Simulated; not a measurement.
# H_i (bond centre, by F) (+1) in a 64-atom cell of InF3 (R-3c), part 2 of 2

How does the lattice of InF3 (R-3c) respond to H_i (bond centre, by F) at charge +1, and which states lie at the filling edge? The model is a cell of 64 host atoms with 1 H put in.

Plane-wave PAW DFT, PBEsol; relaxation and single points of a defect supercell at fixed charge in a uniform background.

So far: Set-up; Relaxing the atoms, PBEsol.

### 2. Relaxing the atoms, PBEsol (continued)

Level of this step: plane-wave PAW DFT, PBEsol; relaxation of all atoms of a defect supercell at fixed charge in a uniform background.

Relaxation path:

```
step  energy less that of the first step (eV)  largest force component (eV/Å)
   1                                   0.0000                         23.9564
   2                                  -6.5765                          8.1594
   3                                  -8.7175                          3.1751
   4                                  -9.6737                          0.8991
   5                                 -10.0341                          0.7938
   6                                 -10.2629                          0.7801
   7                                 -10.4774                          1.7680
   8                                 -10.7454                          1.6621
   9                                 -10.9658                          0.6141
  10                                 -11.0425                          0.6044
  11                                 -11.0831                          0.2024
  12                                 -11.0946                          0.0606
  13                                 -11.0983                          0.1006
  14                                 -11.1140                          0.2364
  15                                 -11.2718                          0.5572
  16                                 -11.4295                          0.3389
  17                                 -11.5193                          0.0597
  18                                 -11.5211                          0.0557
  19                                 -11.5221                          0.0057
```

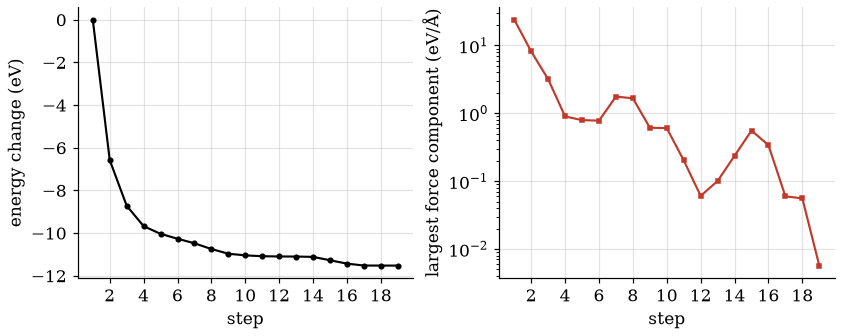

Energy and largest force along the relaxation.

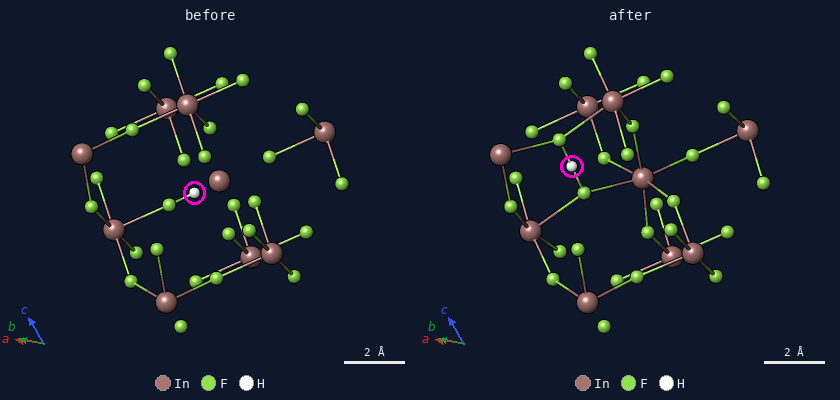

Before and after: the atoms that start within 5 Å of the centre. H65, which moves most, is ringed if it is among them. Bonds to atoms that aren't drawn are left out.

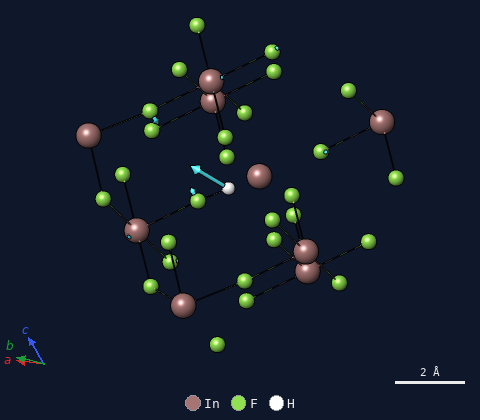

Displacements in the relaxation from the typed sites near the centre, scaled, the mean shift taken out; the longest in the cell stands for 2.02 Å. Bonds to atoms that aren't drawn are left out.

The atoms that moved most (Å, from the sites as typed, ahead of the random displacement, the mean shift of all atoms taken out):

```
atom      dx      dy      dz  length
 H65  -0.941   0.000   1.785   2.018
 F29   0.118   0.228  -0.397   0.473
 F16  -0.090  -0.228   0.342   0.420
In17  -0.055  -0.114  -0.110   0.168
 F53   0.131   0.098   0.000   0.164
In57   0.086   0.114   0.054   0.152
 F40  -0.100  -0.098  -0.056   0.151
 F36  -0.048  -0.064  -0.094   0.123
```

The largest force component ends at 0.0057 eV/Å, within the tolerance of 0.02 eV/Å. The energy fell by 11.52 eV, counted from the randomly displaced start.

Neighbours of H65 at the end:

```
atom  distance (Å)
 F16         1.158
 F29         1.159
 F12         2.508
 F30         2.509
In17         2.832
In57         2.832
 F59         2.866
 F47         2.866
```

Among the atoms that came to bonding distance: F29–H65 1.16 Å (from 3.52).

### 3. Single point on the relaxed structure

Defect states can disperse in a cell of this size, so the energy is taken again at a 2×2×2 shifted mesh, on the relaxed structure. This run also reports how far each state near the gap is spread.

The sampling is now a 2×2×2 shifted mesh.

qp1.point/input.yaml

```yaml
crystal:
  checkpoint: "../qp1.relax.run"
  host: checkpoint
total_charge: 1
basis:
  ecutwfc: 420
  xc_grid: 2
hamiltonian:
  xc: pbesol
kpoints:
  mp_grid: { grid: [2, 2, 2], shift: [0.5, 0.5, 0.5] }
scf:
  occupations: { method: fermi_dirac, width: 0.01 }
  max_iter: 60
output:
  forces: true
  eigenvalues: true
  charged_corrections:
    epsilon: [2.34, 2.34, 2.39]
    static_epsilon: [6.02, 6.02, 6.89]
    defect_position: [0.276073, 0.348927, 0.6875]
  eigenstates: { localisation: true }
  populations: true
  band_densities: [{ bands: [v1, v1] }, { bands: [c1, c1] }]
  write_density: true
  write_potential: true
  volumetric_format: npy
checkpoint:
  read: "../qp1.relax.run"
  write: "../qp1.point.run"
  compress: false
  write_wavefunctions: false
  write_every: 100000
```

Launch:

```bash
> dft run input.yaml --threads 4 --pin off --max-ram 7536MiB --backend cpu --events-out ev --progress --plain --runs-dir out
```

Numbers of over 12 decimals in the logs are rounded to 6 here.

What it wrote:

```text
[...]
crystal.checkpoint: the structure is that of <dir>, a `relax` run, at its step 19: its result, under pbesol at a charge of 1 e; 65 atoms read, 0 with a starting moment; crystal.structure_sha256 for this input is
[...]
Crystal: 65 atoms, lattice volume = 974.261 Å³
Basis set: ecut = 420 eV, 19017 PW (Γ), exchange–correlation on 160×160×160 points (8 copies of the dense FFT grid, shifted against one another)
Bands: 337, of which v1, the nominal top of the filled ones, is band 272 counted from 1 (271 counted from 0)
Symmetry: 1 space group operations
[...]
k-points: 4 of 8 (time reversal used)
[...]
Stability of the state it starts from, as read at its close in the unpolarized treatment: not read negative (Ritz values of 1 − χ₀K, real part plus size of imaginary part, from 1.1 to 1.2, by its mixing steps under no symmetry)
[...]
iter 1 solved again at ethr=4.80e-8 eV; its pass at ethr=3.10e-3 eV (dr2=2.61e-4 eV) is discarded
[...]
SCF iter   5: F=-126873.488919 eV  HF=-126873.488919 eV  |F-HF|=4.86e-9  |Δ(HF+E_count)|=   3.23e-7  Δρ=2.27e-6  dr2=3.43e-8  ethr=1.84e-11  ⟨swp⟩=9.0  Hψ=8262  notcnv=0
SCF 1 converged in 5 iterations: F = -126873.488919 eV  dr2 = 3.43e-8
[...]
SCF converged after 5 iterations
Free energy (F): -126873.488919 eV
[...]
Internal energy: -126873.488919 eV  (E = F + TS)
E sigma→0 (E₀):  -126873.488919 eV
Fermi energy:    3.120027 eV
[...]
--- Forces (eV/Å), atoms counted from 1 ---
  atom   1  In    -0.00098421     0.00351889     0.00304185
  atom   2  In     0.00088733     0.00264348     0.00059186
  [... 7 atoms left out ...]
  atom  10  In    -0.00043950     0.00410415     0.00282589
  atom  11  F      0.00367258    -0.00177139     0.00444524
  atom  12  F     -0.00068582    -0.00346761    -0.00003949
  atom  13  F      0.00033432    -0.00198893    -0.00074650
  atom  14  F      0.00143500    -0.00028018    -0.00124998
  atom  15  F     -0.00371593     0.00209648    -0.00371114
  atom  16  F      0.00296413    -0.00280122    -0.00691479
  [... 12 atoms left out ...]
  atom  29  F     -0.00056429     0.00150121     0.00584578
  [... 27 atoms left out ...]
  atom  57  In    -0.00232653    -0.00611046    -0.00011627
  [... 7 atoms left out ...]
  atom  65  H      0.00168038     0.00123146    -0.00213184
  max |Σ_I F_I| component: 2.74e-6 eV/Å
[...]
F Makov-Payne    = n/a  (the rows are of the electrons' constant alone; dft place-levels tells what screens the charge)
[...]
--- Band table (eV) ---
[...]
[... further k-points left out ...]
--- Löwdin populations: 65 sites ---
  site symbol       q [e]
     0     In     11.5051
     1     In     11.5015
  [... 7 atoms left out ...]
     9     In     11.5018
    10      F      7.4549
    11      F      7.4596
    12      F      7.4543
    13      F      7.4559
    14      F      7.4550
    15      F      7.3874
  [... 12 atoms left out ...]
    28      F      7.3875
  [... 27 atoms left out ...]
    56     In     11.5049
  [... 7 atoms left out ...]
    64      H      0.5528
  spilling = 0.002915 (of n_electrons = 544.000000)
--- Band densities, each state counted as filled ---
  window                                       electrons  max residual (eV)  cut levels
  bands: [v1, v1]                               2.000000             2.8e-9           0
  bands: [c1, c1]                               2.000000             2.2e-4           0
```

It took 35 s on 4 threads of Intel Xeon 6975P-C (Granite Rapids), shared host; peak memory 5.4 GiB; 2.3 min of CPU time.

The column dr2 measures how far the density is from self-consistency, as an energy; F and HF (Harris–Foulkes) agree once it is small.

Under PBEsol at a 2×2×2 shifted mesh the largest force component on this structure is 0.01 eV/Å.

States next to the filling edge at the first k-point, on the run's own zero (eigenstates.tsv). The participation number counts the atoms that a state is spread over, of 65; bands count from 0.

| spin | band | energy (eV) | occupation | participation | largest share on | share |
| --- | --- | --- | --- | --- | --- | --- |
| both | 266 | 0.907 | 2.00 | 23.8 | F24 | 0.06 |
| both | 267 | 0.919 | 2.00 | 27.7 | F44 | 0.05 |
| both | 268 | 0.924 | 2.00 | 34.0 | F61 | 0.05 |
| both | 269 | 0.943 | 2.00 | 29.5 | F22 | 0.06 |
| both | 270 | 0.959 | 2.00 | 34.4 | F45 | 0.05 |
| both | 271 | 0.980 | 2.00 | 30.8 | F48 | 0.05 |
| both | 272 | 5.257 | 0.00 | 56.8 | In10 | 0.03 |
| both | 273 | 6.590 | 0.00 | 51.7 | In10 | 0.05 |
| both | 274 | 7.230 | 0.00 | 26.4 | In17 | 0.10 |
| both | 275 | 7.321 | 0.00 | 30.1 | In26 | 0.10 |
| both | 276 | 7.403 | 0.00 | 44.6 | In26 | 0.05 |

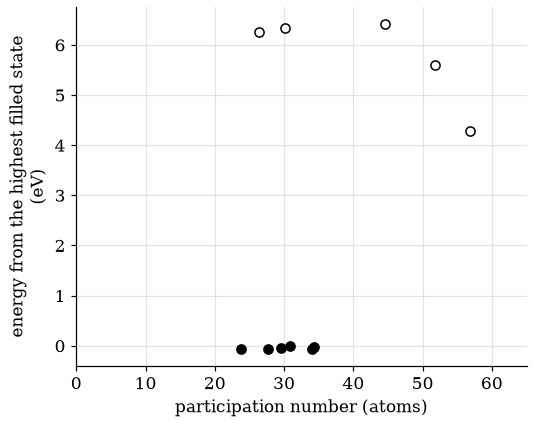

States next to the filling edge at the first k-point: energy against spread. Filled marks are occupied, open marks empty.

Under PBEsol at the first k-point of a 2×2×2 shifted mesh, the highest filled state is spread over 31 of 65 atoms, and the lowest empty one, 4.28 eV above it, is spread over 57 of 65 atoms.

Valence electrons by atom (Löwdin), nearest atoms first, with the excess over far atoms of the same element, which can also hold differences between inequivalent host sites (the log counts sites from 0):

| atom | distance from the centre (Å) | electrons | excess |
| --- | --- | --- | --- |
| F16 | 1.15 | 7.387 | -0.070 |
| In10 | 1.18 | 11.502 | -0.001 |
| H65 | 2.02 | 0.553 | - |
| F15 | 2.22 | 7.455 | -0.002 |
| F12 | 2.32 | 7.460 | 0.002 |
| F14 | 2.34 | 7.456 | -0.001 |
| F11 | 2.35 | 7.455 | -0.002 |
| F29 | 3.08 | 7.388 | -0.070 |

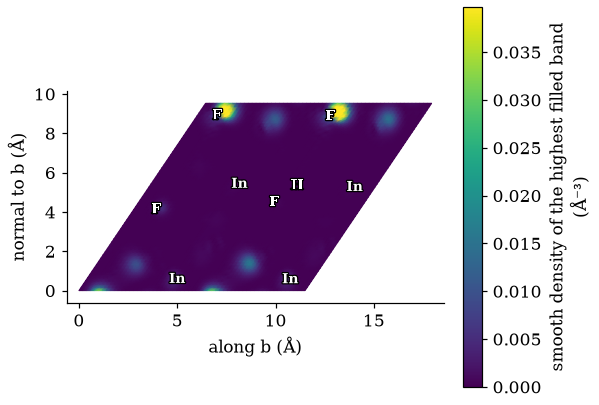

Smooth density of the highest filled band in the bc plane at fractional x = 0.276, through the centre, with atoms of In and F and H within 0.45 Å of it.

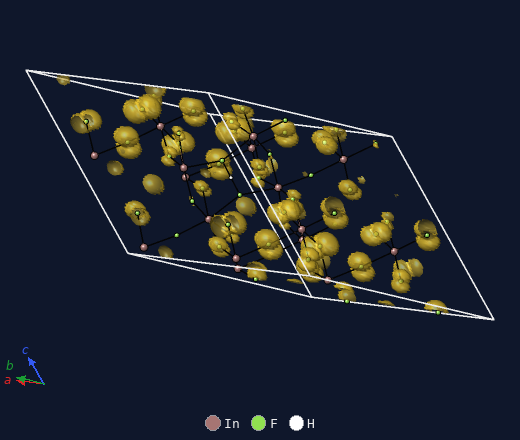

Surface of smooth density of the highest filled band = 0.011 Å⁻³, which holds about 70 % of the integral of its size. Bonds to atoms that aren't drawn are left out. H lies hidden behind other atoms in this view.

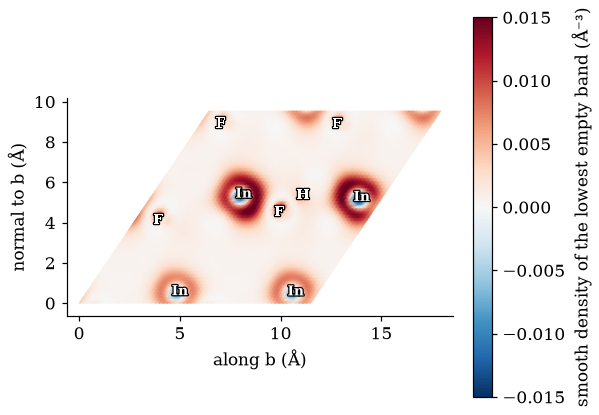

Smooth density of the lowest empty band in the bc plane at fractional x = 0.276, through the centre, with atoms of In and F and H within 0.45 Å of it.

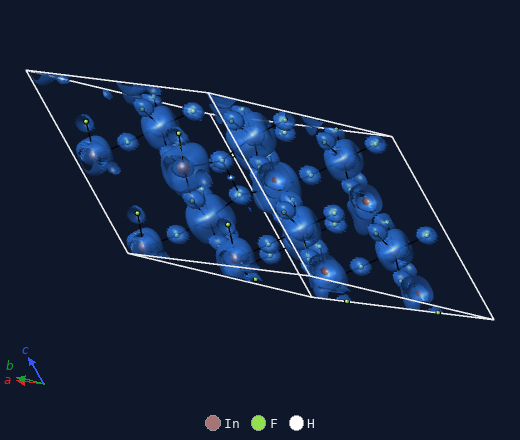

Surfaces of smooth density of the lowest empty band = ±0.0054 Å⁻³, which hold about 50 % of the integral of its size. The two colours are the two signs. Bonds to atoms that aren't drawn are left out. H lies hidden behind other atoms in this view.

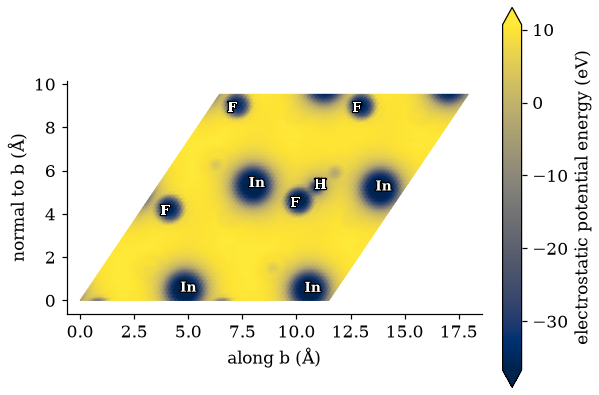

Electrostatic potential energy in the bc plane at fractional x = 0.276, through the centre, with atoms of In and F and H within 0.45 Å of it. With pseudopotentials it is smooth inside the atoms' cores, unlike the true potential.

From the caveats of place-levels on the PBEsol run of this state at a 2×2×2 shifted mesh, each cut to its opening words:

- charge +1: it parts from the run at its places by a charge that spreads by about 3.4 Å along one vector (1.5 Å or more is wide), by its potential at epsilon [2.34, 2.34, [...]
- charge +1: its displacements don't fall off away from the defect: farther atoms stand 0.05 Å off the host's places

### 4. What came out

| Quantity | Value |
| --- | --- |
| charge | +1 |
| total moment | none, the run has no spin polarisation |
| energy gained in the first finished relaxation of this state as set up | 11.52 eV, from the start as set up |
| largest displacement from the places given at the start | 2.02 Å |
| neighbours of H65 | F 1.16, F 1.16, F 2.51, F 2.51, In 2.83, In 2.83, F 2.87, F 2.87 Å |
| highest filled state at the first k-point | spread over 31 of 65 atoms |
| lowest empty state at the first k-point | 4.28 eV above it, spread over 57 of 65 atoms |

What this shows: At charge +1 the cell relaxes by 11.52 eV from its start (a figure that depends in part on that start) in its first finished relaxation; after the last one (PBEsol) atoms stand up to 2.02 Å from the places given at the start; at the first k-point the highest filled state is spread over 31 of 65 atoms and the lowest empty one lies 4.28 eV above it. place-levels (PBEsol) holds charge +1 at 0 μB, and puts (+1/0) at 4.20 eV (with band filling) above the valence top, with a gap of 4.17 eV. The energy fell by 11.522 eV from the randomly displaced start; against the sites as typed, H65 ends farthest off, by 2.02 Å, once the mean shift is taken out. H65 ends 2.02 Å from where it was put, so the defect's name tells the start alone. Against a neutral run at the same places, place-levels reads the difference in charge as wide (3.41 Å where it is widest against the cell, wide from 1.54 Å); the carrier so read can be that of either run. Limits: PBEsol makes the gap too small and tends to spread out bound carriers; spin–orbit coupling, which can matter with heavy atoms, is left out.

[Logs are printed without paths, hosts, clocks, repeated set-up lines and the standing remarks that a program may print on its own settings, such as how far it seeks lower states.]

[Hosts, paths, dates, database ids (printed as entryN), source tags and the programs' standing remarks are cut or masked in the printed files.]

[A defect's name tells the site on which it was built; relaxed atoms can leave that site.]

[For some hosts the program warned that the k-mesh of the response run may be too coarse for force constants and the static dielectric constant; such warnings are not shown here.]
